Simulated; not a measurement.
# Band structure of PdS₂

A single layer of PdS₂ with a hexagonal cell, 2.5 Å from its lowest to its highest nuclei; a = 3.552 Å in the plane. The bands below were calculated with the PBE functional (a plane-wave cutoff of 420 eV and 9 × 9 × 1 k-points). Zero is the top of the valence band.

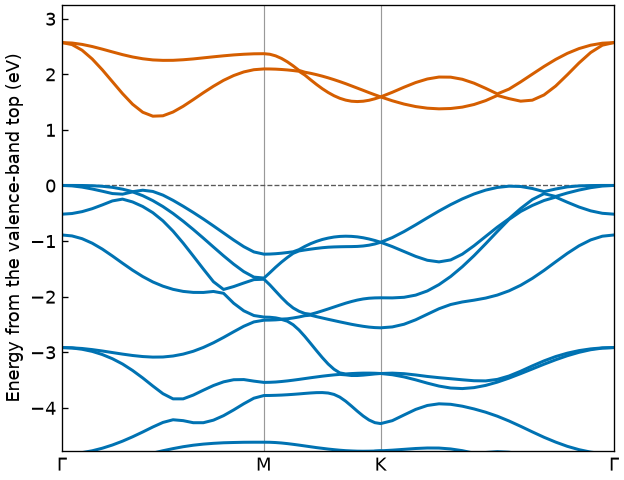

Along this path the valence-band top lies at Γ and the conduction-band bottom between Γ and M (about 45 % of the way from Γ). The gap between them is 1.25 eV and indirect; the smallest vertical gap is 1.35 eV, between Γ and M (about 45 % of the way from Γ). Another maximum, between Γ and K (about 45 % of the way from Γ), lies only 13 meV lower. PBE as a rule gives too small a gap, so the measured one is probably larger. The run leaves out spin–orbit coupling, which splits some of these bands by up to a few tenths of an eV.

| point | highest filled (eV) | lowest empty (eV) | difference (eV) |
| --- | --- | --- | --- |
| Γ | 0.00 | 2.57 | 2.57 |
| M | −1.24 | 2.10 | 3.33 |
| K | −1.02 | 1.59 | 2.62 |

Run time: 0.86 s on 4 threads of AMD EPYC 9R45 (Zen 5), shared host (SCF and bands, PBE, PdS2, 3 atoms, k-mesh 9×9×1, cutoff 420 eV).
